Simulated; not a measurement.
**The substitutional impurity Bi_Na in Na3BrO (Pm-3m) at charge +1**

Wanted: the geometry of Bi_Na at charge +1 in Na3BrO (Pm-3m), and the states that it brings. We take a cell of 60 host atoms with 1 Na taken out and 1 Bi put in.

Method: plane-wave PAW DFT, PBEsol; relaxation and single points of a defect supercell at fixed charge in a uniform background.

## 1. Set-up

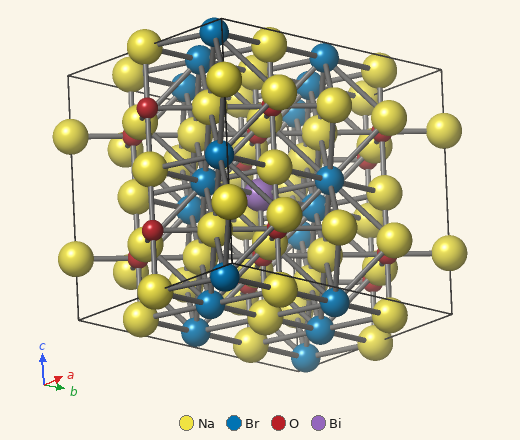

The starting structure, seen from a free direction (sodium yellow, bromine blue, oxygen red, bismuth purple). Some periodic images of atoms are drawn too.

The cell holds 60 atoms: 35 Na, 12 Br, 12 O and 1 Bi. Its edges and angles: a = 10.156 Å, b = 12.847 Å, c = 9.084 Å, α = 90.0°, β = 90.0°, γ = 108.4°. It derives from Na3BrO (space group Pm-3m). Nearest the centre at fractional (0.667, 0.417, 0.500): Bi24 at 0.00 Å, O15 at 2.27 Å, O30 at 2.27 Å, Na3 at 3.21 Å, Na18 at 3.21 Å, Br55 at 3.21 Å, Na5 at 3.21 Å, Na20 at 3.21 Å. The cell carries charge +1.

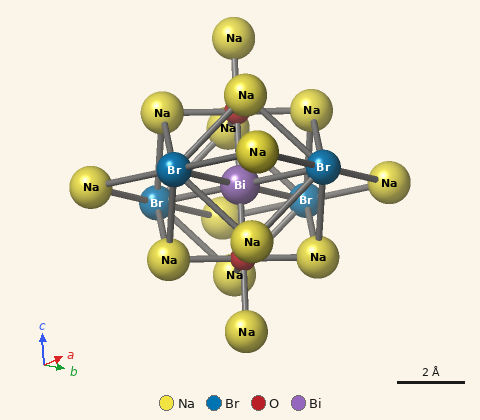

The atoms within 5 Å of the centre.

The host's dielectric constants go in as inputs: 3.26 for the electrons alone, 9.40 with the ions, from a response run on this crystal (DFPT, PBEsol) at that run's own cell.

The cell's shortest repeat is 9.1 Å.

Spin is on, and the cell's moment is fixed at 1 μB.

## 2. Geometry, PBEsol

Each atom starts 0.05 Å or so off its site in a random direction: a symmetric start keeps its symmetry, and would miss off-centre moves and Jahn–Teller distortions. Forces are taken at one point at (¼, ¼, ¼). The cell holds 1 electron fewer than the neutral one, with a uniform background that keeps it neutral on the whole. The electron count is odd, so at least one spin is unpaired; this run locks the moment at 1 μB.

Input file qp1_M1.relax/input.yaml:

```yaml
crystal:
  lattice:
    - [9.08406599, 4.54203299, 0.0]
    - [-9.08406599, 9.08406599, 0.0]
    - [0.0, 0.0, 9.08406599]
  atoms:
    - { symbol: Na, position: [0.16666667, 0.16666667, 0.25] }
    - { symbol: Na, position: [0.5, 0.0, 0.25] }
    - { symbol: Na, position: [0.83333333, 0.33333333, 0.25] }
    - { symbol: Na, position: [0.16666667, 0.41666667, 0.25] }
    - { symbol: Na, position: [0.5, 0.25, 0.25] }
    - { symbol: Na, position: [0.83333333, 0.08333333, 0.25] }
    - { symbol: Na, position: [0.0, 0.25, 0.0] }
    - { symbol: Na, position: [0.33333333, 0.08333333, 0.0] }
    - { symbol: Na, position: [0.66666667, 0.41666667, 0.0] }
    - { symbol: Br, position: [0.0, 0.0, 0.0] }
    - { symbol: Br, position: [0.33333333, 0.33333333, 0.0] }
    - { symbol: Br, position: [0.66666667, 0.16666667, 0.0] }
    - { symbol: O, position: [0.0, 0.25, 0.25] }
    - { symbol: O, position: [0.33333333, 0.08333333, 0.25] }
    - { symbol: O, position: [0.66666667, 0.41666667, 0.25] }
    - { symbol: Na, position: [0.16666667, 0.16666667, 0.75] }
    - { symbol: Na, position: [0.5, 0.0, 0.75] }
    - { symbol: Na, position: [0.83333333, 0.33333333, 0.75] }
    - { symbol: Na, position: [0.16666667, 0.41666667, 0.75] }
    - { symbol: Na, position: [0.5, 0.25, 0.75] }
    - { symbol: Na, position: [0.83333333, 0.08333333, 0.75] }
    - { symbol: Na, position: [0.0, 0.25, 0.5] }
    - { symbol: Na, position: [0.33333333, 0.08333333, 0.5] }
    - { symbol: Bi, position: [0.66666667, 0.41666667, 0.5] }
    - { symbol: Br, position: [0.0, 0.0, 0.5] }
    - { symbol: Br, position: [0.33333333, 0.33333333, 0.5] }
    - { symbol: Br, position: [0.66666667, 0.16666667, 0.5] }
    - { symbol: O, position: [0.0, 0.25, 0.75] }
    - { symbol: O, position: [0.33333333, 0.08333333, 0.75] }
    - { symbol: O, position: [0.66666667, 0.41666667, 0.75] }
    - { symbol: Na, position: [0.16666667, 0.66666667, 0.25] }
    - { symbol: Na, position: [0.5, 0.5, 0.25] }
    - { symbol: Na, position: [0.83333333, 0.83333333, 0.25] }
    - { symbol: Na, position: [0.16666667, 0.91666667, 0.25] }
    - { symbol: Na, position: [0.5, 0.75, 0.25] }
    - { symbol: Na, position: [0.83333333, 0.58333333, 0.25] }
    - { symbol: Na, position: [0.0, 0.75, 0.0] }
    - { symbol: Na, position: [0.33333333, 0.58333333, 0.0] }
    - { symbol: Na, position: [0.66666667, 0.91666667, 0.0] }
    - { symbol: Br, position: [0.0, 0.5, 0.0] }
    - { symbol: Br, position: [0.33333333, 0.83333333, 0.0] }
    - { symbol: Br, position: [0.66666667, 0.66666667, 0.0] }
    - { symbol: O, position: [0.0, 0.75, 0.25] }
    - { symbol: O, position: [0.33333333, 0.58333333, 0.25] }
    - { symbol: O, position: [0.66666667, 0.91666667, 0.25] }
    - { symbol: Na, position: [0.16666667, 0.66666667, 0.75] }
    - { symbol: Na, position: [0.5, 0.5, 0.75] }
    - { symbol: Na, position: [0.83333333, 0.83333333, 0.75] }
    - { symbol: Na, position: [0.16666667, 0.91666667, 0.75] }
    - { symbol: Na, position: [0.5, 0.75, 0.75] }
    - { symbol: Na, position: [0.83333333, 0.58333333, 0.75] }
    - { symbol: Na, position: [0.0, 0.75, 0.5] }
    - { symbol: Na, position: [0.33333333, 0.58333333, 0.5] }
    - { symbol: Na, position: [0.66666667, 0.91666667, 0.5] }
    - { symbol: Br, position: [0.0, 0.5, 0.5] }
    - { symbol: Br, position: [0.33333333, 0.83333333, 0.5] }
    - { symbol: Br, position: [0.66666667, 0.66666667, 0.5] }
    - { symbol: O, position: [0.0, 0.75, 0.75] }
    - { symbol: O, position: [0.33333333, 0.58333333, 0.75] }
    - { symbol: O, position: [0.66666667, 0.91666667, 0.75] }
  host:
    repeats: [1, 2, 2]
    atoms:
      - { symbol: Na, position: [0.16666667, 0.33333333, 0.5] }
      - { symbol: Na, position: [0.5, 0.0, 0.5] }
      # ... 13 more atoms of the perfect host
total_charge: 1
basis:
  ecutwfc: 420
  xc_grid: 2
hamiltonian:
  xc: pbesol
kpoints:
  mp_grid: { grid: [1, 1, 1], shift: [0.25, 0.25, 0.25] }
magnetization:
  spin_polarized: true
  initial_magnetization: 1
  spin_locking: { lock_magnetization: hard }
scf:
  occupations: { method: fixed }
  max_iter: 100
output:
  forces: true
  charged_corrections:
    epsilon: 3.26
    static_epsilon: 9.4
    defect_position: [0.666667, 0.416667, 0.5]
relax:
  f_tol: 0.02
  max_steps: 80
  random_displacement: { amplitude: 0.05, seed: 6035 }
checkpoint:
  write: "../qp1_M1.relax.run"
  compress: false
  write_wavefunctions: true
  write_every: 100000
```

On the command line:

```console
$ dft run input.yaml --threads 4 --pin off --max-ram 7536MiB --backend cpu --events-out ev --progress --plain --runs-dir out
```

Numbers of over 12 decimals in the logs are rounded to 6 here.

Output:

```text
[... repeated set-up lines and file paths are left out, and long positions are rounded to six places ...]
Engine: dft, aarch64-unknown-linux-gnu
Pseudopotentials: kind: paw
Pseudopotential: Na, paw, valence charge 9, recommended cutoff 420 eV (normal), Na.paw
Pseudopotential: Br, paw, valence charge 7, recommended cutoff 420 eV (normal), Br.paw
Pseudopotential: O, paw, valence charge 6, recommended cutoff 420 eV (normal), O.paw
Pseudopotential: Bi, paw, valence charge 15, recommended cutoff 420 eV (normal), Bi.paw
Functional definition: PBEsol
  exchange = pbesol_x
  correlation = pbesol_c
Crystal: 60 atoms, lattice volume = 1124.429 Å³
Basis set: ecut = 420 eV, 22007 PW (Γ), exchange–correlation on 144×180×128 points (8 copies of the dense FFT grid, shifted against one another)
Bands: 303, of which v1, the nominal top of the filled ones, is band 243 counted from 1 (242 counted from 0)
Symmetry: 1 space group operations
k-points: 1
Non-local potential: Na, projectors of the file, l = 0: 3, l = 1: 2, l = 2: 1
Non-local potential: Br, projectors of the file, l = 0: 2, l = 1: 2, l = 2: 2
Non-local potential: O, projectors of the file, l = 0: 2, l = 1: 2, l = 2: 1
Non-local potential: Bi, projectors of the file, l = 0: 2, l = 1: 2, l = 2: 2, l = 3: 2
PAW form: soft (Blöchl's): semilocal exchange-correlation on the pseudo side does not see the compensation charge
PAW frozen core: Na, regenerated for the run's functional, and the local potential with it (the file was generated under x = pbe(κ = 0.804, μ = 0.219515), c = pbe(β = 0.066725))
PAW frozen core: Br, regenerated for the run's functional, and the local potential with it (the file was generated under x = pbe(κ = 0.804, μ = 0.219515), c = pbe(β = 0.066725))
PAW frozen core: O, regenerated for the run's functional, and the local potential with it (the file was generated under x = pbe(κ = 0.804, μ = 0.219515), c = pbe(β = 0.066725))
PAW frozen core: Bi, regenerated for the run's functional, and the local potential with it (the file was generated under x = pbe(κ = 0.804, μ = 0.219515), c = pbe(β = 0.066725))
PAW one-centre angular grid: Na, 110 points (default); XC on 64 Gauss nodes
PAW one-centre angular grid: Br, 110 points (default); XC on 64 Gauss nodes
PAW one-centre angular grid: O, 110 points (default); XC on 64 Gauss nodes
PAW one-centre angular grid: Bi, 590 points (default); XC on 64 Gauss nodes
Initial density: superposition of atomic densities (chi_scale 0.1, normalization cell, long waves kept (reshape's long-wave potential 0.15 eV rms))
Starting moments: Σ|m| = 1 μB on 60 of 60 sites
Initial wavefunctions: pseudopotential atomic-orbital guess
Functional: x = pbesol(κ = 0.804, μ = 0.123457), c = pbesol(β = 0.046)
SCF iter   1: F=—  HF=-103552.290957 eV  |F-HF|=—  |Δ(HF+E_count)|=         —  Δρ=3.83e-2 (↑3.62e-2 ↓3.83e-2)  dr2=7.89e1  dr2_m=1.87e-2  M=1.000 μB ∫|m|=1.001 μB  β_m=0.30  ethr=3.10e-3  ⟨swp⟩=5.0  Hψ=2032  notcnv=0  defer=114
preconditioner: auto → Resta (q_TF=auto, 2.372 Å⁻¹)  ε∞=4.2  [insulator: Δε(μ)=0.443 eV  Ē_g=7.549 eV  n_scr=252 (ndim 8)  ℏωp=13.4 eV  f_vac=0.000  ε∞_Penn≈4.2]
spin=Collinear: Resta preconditioning applied to the charge; magnetization (m = ρ↑ − ρ↓) channel mixes plain (no charge-response kernel on spin).
SCF iter   2: F=—  HF=-103533.777803 eV  |F-HF|=—  |Δ(HF+E_count)|=    1.85e1  Δρ=2.33e-2 (↑2.17e-2 ↓2.33e-2)  dr2=3.37e1  dr2_m=3.66e-2  M=1.000 μB ∫|m|=1.007 μB  β_m=0.54  ethr=3.10e-3  ⟨swp⟩=2.0  Hψ=1020  notcnv=0  defer=114
SCF iter   3: F=—  HF=-103520.655545 eV  |F-HF|=—  |Δ(HF+E_count)|=    1.31e1  Δρ=7.46e-3 (↑7.26e-3 ↓7.46e-3)  dr2=3.74e0  dr2_m=4.15e-3  M=1.000 μB ∫|m|=1.049 μB  β_m=0.64  ethr=3.10e-3  ⟨swp⟩=3.0  Hψ=1076  notcnv=0  defer=117
SCF iter   4: F=—  HF=-103519.617083 eV  |F-HF|=—  |Δ(HF+E_count)|=    1.04e0  Δρ=5.26e-3 (↑5.07e-3 ↓5.26e-3)  dr2=1.54e0  dr2_m=1.35e-3  M=1.000 μB ∫|m|=1.055 μB  β_m=0.62  ethr=7.72e-4  ⟨swp⟩=3.0  Hψ=855  notcnv=0  defer=117
SCF iter   5: F=—  HF=-103519.304461 eV  |F-HF|=—  |Δ(HF+E_count)|=   3.13e-1  Δρ=2.77e-3 (↑2.77e-3 ↓1.61e-3)  dr2=2.32e-1  dr2_m=1.35e-2  M=1.000 μB ∫|m|=1.053 μB  β_m=0.65  ethr=3.17e-4  ⟨swp⟩=3.0  Hψ=851  notcnv=0  defer=117
SCF iter   6: F=—  HF=-103519.322341 eV  |F-HF|=—  |Δ(HF+E_count)|=   1.79e-2  Δρ=3.41e-3 (↑3.41e-3 ↓8.12e-4)  dr2=2.39e-1  dr2_m=2.82e-2  M=1.000 μB ∫|m|=1.083 μB  β_m=0.55  ethr=4.77e-5  ⟨swp⟩=2.5  Hψ=797  notcnv=0  defer=117
SCF iter   7: F=—  HF=-103519.316311 eV  |F-HF|=—  |Δ(HF+E_count)|=   6.03e-3  Δρ=1.85e-3 (↑1.85e-3 ↓4.29e-4)  dr2=7.38e-2  dr2_m=8.44e-3  M=1.000 μB ∫|m|=1.069 μB  β_m=0.77  ethr=4.77e-5  ⟨swp⟩=2.0  Hψ=725  notcnv=0  defer=117
SCF iter   8: F=—  HF=-103519.323923 eV  |F-HF|=—  |Δ(HF+E_count)|=   7.61e-3  Δρ=2.92e-3 (↑2.92e-3 ↓5.15e-4)  dr2=1.75e-1  dr2_m=2.18e-2  M=1.000 μB ∫|m|=1.058 μB  β_m=0.55  ethr=1.52e-5  ⟨swp⟩=2.5  Hψ=773  notcnv=0  defer=117  recentre
SCF iter   9: F=—  HF=-103519.319028 eV  |F-HF|=—  |Δ(HF+E_count)|=   4.89e-3  Δρ=7.73e-4 (↑7.73e-4 ↓2.31e-4)  dr2=1.29e-2  dr2_m=1.44e-3  M=1.000 μB ∫|m|=1.053 μB  β_m=0.74  ethr=1.52e-5  ⟨swp⟩=2.5  Hψ=695  notcnv=0  defer=117
SCF iter  10: F=—  HF=-103519.320903 eV  |F-HF|=—  |Δ(HF+E_count)|=   1.87e-3  Δρ=6.11e-4 (↑6.11e-4 ↓3.10e-4)  dr2=9.01e-3  dr2_m=7.77e-4  M=1.000 μB ∫|m|=1.051 μB  β_m=0.65  ethr=2.65e-6  ⟨swp⟩=2.0  Hψ=662  notcnv=0  defer=117
SCF iter  11: F=—  HF=-103519.322358 eV  |F-HF|=—  |Δ(HF+E_count)|=   1.46e-3  Δρ=1.48e-3 (↑1.48e-3 ↓7.64e-5)  dr2=4.29e-2  dr2_m=5.69e-3  M=1.000 μB ∫|m|=1.062 μB  β_m=0.55  ethr=1.86e-6  ⟨swp⟩=2.0  Hψ=959  notcnv=0  defer=117  recentre
SCF iter  12: F=—  HF=-103519.321256 eV  |F-HF|=—  |Δ(HF+E_count)|=   1.10e-3  Δρ=4.62e-4 (↑4.62e-4 ↓2.76e-5)  dr2=4.28e-3  dr2_m=5.49e-4  M=1.000 μB ∫|m|=1.051 μB  β_m=0.47  ethr=1.86e-6  ⟨swp⟩=2.0  Hψ=652  notcnv=0  defer=116
SCF iter  13: F=—  HF=-103519.321204 eV  |F-HF|=—  |Δ(HF+E_count)|=   5.22e-5  Δρ=3.80e-4 (↑3.80e-4 ↓1.66e-5)  dr2=2.54e-3  dr2_m=3.70e-4  M=1.000 μB ∫|m|=1.049 μB  β_m=0.74  ethr=8.81e-7  ⟨swp⟩=1.5  Hψ=570  notcnv=0  defer=117
SCF iter  14: F=—  HF=-103519.321271 eV  |F-HF|=—  |Δ(HF+E_count)|=   6.72e-5  Δρ=4.48e-4 (↑4.48e-4 ↓1.99e-5)  dr2=4.13e-3  dr2_m=5.15e-4  M=1.000 μB ∫|m|=1.051 μB  β_m=0.74  ethr=5.24e-7  ⟨swp⟩=2.5  Hψ=904  notcnv=0  defer=117
SCF iter  15: F=—  HF=-103519.321201 eV  |F-HF|=—  |Δ(HF+E_count)|=   7.01e-5  Δρ=2.26e-4 (↑2.26e-4 ↓2.41e-5)  dr2=1.09e-3  dr2_m=1.30e-4  M=1.000 μB ∫|m|=1.049 μB  β_m=0.54  ethr=5.24e-7  ⟨swp⟩=1.0  Hψ=495  notcnv=0  defer=117
[...]
relax step   4: F+E_penalty+E_count = -103520.00277130 eV  Δ(F+E_penalty+E_count) = -5.739e-2 eV  max|allowed force component| = 6.504e-2 eV/Å  Δτ_max = 0.0638 Å  (8 SCF iters, dr2 threshold 7.42e-6 eV, accepted)
relax step   5: F+E_penalty+E_count = -103519.99723476 eV  Δ(F+E_penalty+E_count) = +5.537e-3 eV  max|allowed force component| = 1.331e-1 eV/Å  Δτ_max = 0.1021 Å  (9 SCF iters, dr2 threshold 5.23e-7 eV, rejected (line search))
SCF iter   1: F=—  HF=-103520.039896 eV  |F-HF|=—  |Δ(HF+E_count)|=         —  Δρ=1.30e-3 (↑1.18e-3 ↓1.30e-3)  dr2=4.61e-2  dr2_m=1.12e-4  M=1.000 μB ∫|m|=1.075 μB  β_m=0.30  ethr=1.19e-4  ⟨swp⟩=5.0  Hψ=991  notcnv=0  defer=117
SCF iter   2: F=—  HF=-103520.030770 eV  |F-HF|=—  |Δ(HF+E_count)|=   9.13e-3  Δρ=9.51e-4 (↑8.67e-4 ↓9.51e-4)  dr2=2.50e-2  dr2_m=5.81e-5  M=1.000 μB ∫|m|=1.075 μB  β_m=0.65  ethr=9.51e-6  ⟨swp⟩=2.0  Hψ=651  notcnv=0  defer=117
SCF iter   3: F=—  HF=-103520.019466 eV  |F-HF|=—  |Δ(HF+E_count)|=   1.13e-2  Δρ=1.85e-4 (↑1.84e-4 ↓1.85e-4)  dr2=1.38e-3  dr2_m=6.01e-7  M=1.000 μB ∫|m|=1.074 μB  β_m=0.57  ethr=5.16e-6  ⟨swp⟩=2.5  Hψ=886  notcnv=0  defer=117
SCF iter   4: F=—  HF=-103520.019275 eV  |F-HF|=—  |Δ(HF+E_count)|=   1.91e-4  Δρ=7.07e-5 (↑6.98e-5 ↓7.07e-5)  dr2=1.87e-4  dr2_m=2.55e-7  M=1.000 μB ∫|m|=1.074 μB  β_m=0.65  ethr=2.85e-7  ⟨swp⟩=2.0  Hψ=662  notcnv=0  defer=116
SCF iter   5: F=—  HF=-103520.019294 eV  |F-HF|=—  |Δ(HF+E_count)|=   1.85e-5  Δρ=1.99e-5 (↑1.99e-5 ↓1.98e-5)  dr2=2.73e-5  dr2_m=2.44e-8  M=1.000 μB ∫|m|=1.074 μB  β_m=0.77  ethr=3.85e-8  ⟨swp⟩=2.0  Hψ=660  notcnv=0  defer=111
SCF iter   6: F=—  HF=-103520.020081 eV  |F-HF|=—  |Δ(HF+E_count)|=   7.87e-4  Δρ=2.06e-5 (↑1.92e-5 ↓2.06e-5)  dr2=1.88e-5  dr2_m=2.04e-8  M=1.000 μB ∫|m|=1.074 μB  β_m=0.58  ethr=5.64e-9  ⟨swp⟩=2.0  Hψ=778  notcnv=0  defer=111
SCF iter   7: F=—  HF=-103520.020078 eV  |F-HF|=—  |Δ(HF+E_count)|=   2.83e-6  Δρ=3.86e-6 (↑3.86e-6 ↓3.72e-6)  dr2=4.84e-7  dr2_m=4.79e-9  M=1.000 μB ∫|m|=1.074 μB  β_m=0.75  ethr=3.89e-9  ⟨swp⟩=2.0  Hψ=689  notcnv=0  defer=111
SCF iter   8: F=—  HF=-103520.020079 eV  |F-HF|=—  |Δ(HF+E_count)|=   6.18e-7  Δρ=2.26e-6 (↑2.16e-6 ↓2.26e-6)  dr2=2.15e-7  dr2_m=6.22e-10  M=1.000 μB ∫|m|=1.074 μB  β_m=0.65  ethr=2.06e-11  ⟨swp⟩=4.0  Hψ=1701  notcnv=0
SCF iter   9: F=-103520.020079 eV  HF=-103520.020079 eV  |F-HF|=8.69e-9  |Δ(HF+E_count)|=  3.93e-10  Δρ=7.71e-7 (↑7.71e-7 ↓7.30e-7)  dr2=2.72e-8  dr2_m=1.11e-10  M=1.000 μB ∫|m|=1.074 μB  ethr=2.06e-11  ⟨swp⟩=4.0  Hψ=1524  notcnv=0
SCF 6 converged in 9 iterations: F = -103520.020079 eV  dr2 = 2.72e-8
relax step   6: F+E_penalty+E_count = -103520.02007897 eV  Δ(F+E_penalty+E_count) = -1.731e-2 eV  max|allowed force component| = 1.860e-2 eV/Å  Δτ_max = 0.0458 Å  (9 SCF iters, accepted)
NSCF: frozen V_eff on 1 k-points
the band table was solved once a step of the walk had ended and its energy, with any forces and stress, was formed, with the checks that follow a solve (2589 applications of the Hamiltonian). They found nothing against the state; [...]
SCF converged after 9 iterations
Stability checked in part: among states of this total moment the steps that led to this state did not find it unstable. No probe was made; neither looks for a lower state of another moment (fixed_total_moment; see scf.lower_state_search)
Magnetization: 1.0000 μB (243.0000 up, 242.0000 down)
Absolute magnetization: 1.0797 μB (∫|ρ↑−ρ↓|, with the PAW one-centre terms)
Spin contamination: 0.0021 ħ² per cell (⟨S²⟩ above its minimum at these occupations)
Per-site moments (μB) at R_I (Å): [(4.6227508206704506e-5, 0.932046), (1.8233363208619088e-5, 0.935824), (0.000305277, 0.912011), [... 57 left out ...]
Free energy (F): -103520.020079 eV
Harris-Foulkes:  -103520.020079 eV  (|F-HF|=8.69e-9)
Internal energy: -103520.020079 eV  (E = F + TS)
E sigma→0 (E₀):  -103520.020079 eV
Fermi energy:    4.887356 (↑ 4.887356, ↓ 3.835151) eV
--- Per-component energies (eV) ---
  E_band       = -7447.419122
  E_kinetic    = 8240.248692
  E_local      = -54024.035898  (includes V_loc(G=0)·N_el)
  E_nonlocal   = 6052.581919
  E_hartree    = 19382.739474
  E_xc         = -5526.186819
  E_vxc        = -4275.833935  (∫ρ·V_xc dr)
  E_paw        = -47633.535196  (= ΣΔE_a)
  E_vpaw       = -2205.886542  (= ΣTr[D̂ρ^β])
  E_aug_tail   = 0.027704  (compensation charges beyond the density's cutoff)
  E_ewald      = -30015.394690
  E_core_change = 3.534733  (= ΣΔE_core)
  E_smearing   = -0.000000  (= −TS)
  E_closure    = 0.000000  (closes the sum)
  E_deformation_potential = 11.661553  (in the stress; not in F)
  Σ components = -103520.020079   (vs F -103520.020079, Δ=0.00e0)
--- Forces (eV/Å), atoms counted from 1 ---
  atom   1  Na     0.00211603    -0.00282584     0.00134506
  atom   2  Na    -0.00365830    -0.00246459     0.00036386
  atom   3  Na    -0.00430042    -0.00151175     0.00101587
  [... 11 atoms left out ...]
  atom  15  O      0.00235372    -0.00166775    -0.00729134
  [... 2 atoms left out ...]
  atom  18  Na    -0.00144662    -0.00005638    -0.00350271
  [... 1 atom left out ...]
  atom  20  Na     0.00063798    -0.00805563     0.00034164
  [... 3 atoms left out ...]
  atom  24  Bi     0.00442768     0.00298125     0.00242037
  [... 5 atoms left out ...]
  atom  30  O     -0.00072090     0.00154954     0.00743321
  [... 5 atoms left out ...]
  atom  36  Na     0.00094005     0.00380493    -0.00368105
  [... 14 atoms left out ...]
  atom  51  Na     0.00413621     0.00957869    -0.00098124
  [... 3 atoms left out ...]
  atom  55  Br    -0.01860104    -0.00257353    -0.00038272
  [... 1 atom left out ...]
  atom  57  Br    -0.00049081     0.01192107     0.00314365
  [... 3 atoms left out ...]
  max |Σ_I F_I| component: 1.20e-4 eV/Å
--- Charged-cell corrections in eV (Makov–Payne, q = +1.000 e, ε = 9.400) ---
  F (periodic)     = -103520.020079  (uncorrected; the corrections below are reported, never added to it)
  E_corr1          = +0.204511  (monopole, q²α_M/2εL)
  F Makov-Payne    = -103519.815568  (F + E_corr1; no measured alignment; for a localised charge, not one spread in a band: unchecked)
  no potential alignment in this run, which stands beside a crystal: run the host's input off dft write-host-input, and read the two finished runs by dft place-levels (neither reads a slab, a wire or a sheet, whose cell leaves a vacuum)
--- Band table (eV) ---
  k-point 0 ↑: bands = ["-46.7068", "-46.3408", "-46.3383", "-46.3338", [... 295 left out ...] "11.5247", "11.5555", "11.6046", "11.6276"]
  k-point 0 ↓: bands = ["-46.7071", "-46.3405", "-46.3380", "-46.3335", [... 295 left out ...] "11.5347", "11.5784", "11.6093", "11.6368"]
--- Relaxed structure (6 steps of the walk, 5 accepted, 0 SCFs on fresh bases) ---
  F+E_penalty+E_count = -103520.02007897 eV   max|allowed force component| = 1.860e-2 eV/Å
  atoms:
    - { symbol: Na, position: [0.163507, 0.163506, 0.254105] }
    - { symbol: Na, position: [0.497029, -0.002939, 0.248012] }
    - { symbol: Na, position: [0.840430, 0.332269, 0.239344] }
    [... 11 atoms left out ...]
    - { symbol: O, position: [0.667382, 0.416664, 0.249204] }
    [... 2 atoms left out ...]
    - { symbol: Na, position: [0.839636, 0.331904, 0.760136] }
    [... 1 atom left out ...]
    - { symbol: Na, position: [0.491702, 0.245778, 0.758622] }
    [... 3 atoms left out ...]
    - { symbol: Bi, position: [0.666972, 0.415920, 0.499601] }
    [... 5 atoms left out ...]
    - { symbol: O, position: [0.666701, 0.416407, 0.750118] }
    [... 5 atoms left out ...]
    - { symbol: Na, position: [0.842329, 0.587401, 0.241426] }
    [... 14 atoms left out ...]
    - { symbol: Na, position: [0.841631, 0.587424, 0.758257] }
    [... 3 atoms left out ...]
    - { symbol: Br, position: [0.027373, 0.507863, 0.499085] }
    [... 1 atom left out ...]
    - { symbol: Br, position: [0.666521, 0.655400, 0.499382] }
    [... 3 atoms left out ...]
```

Run time: 4.1 min. Hardware: 4 threads of Arm Neoverse V1, shared host; peak memory 3.6 GiB; 16 min of CPU time.

(Continued in part 2 of 2.)

[Logs are printed without paths, hosts, clocks, repeated set-up lines and the standing remarks that a program may print on its own settings, such as how far it seeks lower states.]

[Hosts, paths, dates, database ids (printed as entryN), source tags and the programs' standing remarks are cut or masked in the printed files.]

[A defect's name tells the site on which it was built; relaxed atoms can leave that site.]

[For some hosts the program warned that the k-mesh of the response run may be too coarse for force constants and the static dielectric constant; such warnings are not shown here.]
